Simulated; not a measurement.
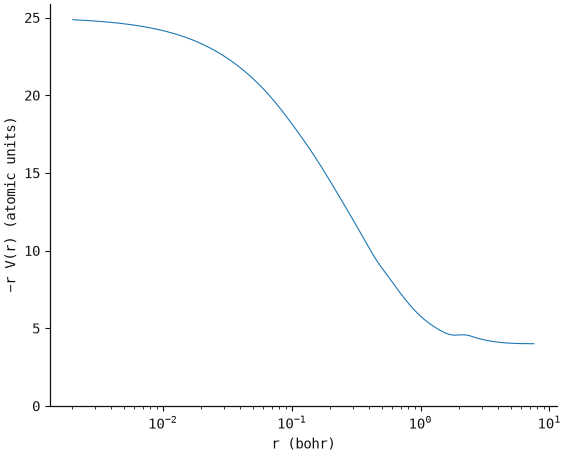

The Mn⁴⁺ ion; electrons: [Ar] 3d3. All numbers are computed, not measured: non-relativistic Kohn-Sham, RPBE, spin-unpolarised, spherical densities, point nucleus (the in-house radial solver).

The plot shows the screened charge −r V(r) of the Kohn-Sham potential.

> What does the plot show?

Close to the nucleus it reaches 24.9, near the nuclear charge 25. It falls through 14.5, midway between the nuclear and the ionic charge, at r = 0.20 bohr, and stands at 4.00 at the end of the plot (r = 7.6 bohr); the net charge is +4. The exact potential would level off one unit above the net charge.

Time and hardware: the run behind this took 0.18 s (wall time) on one thread of Intel Xeon Platinum 8259CL. The host was shared, so the time is rough.
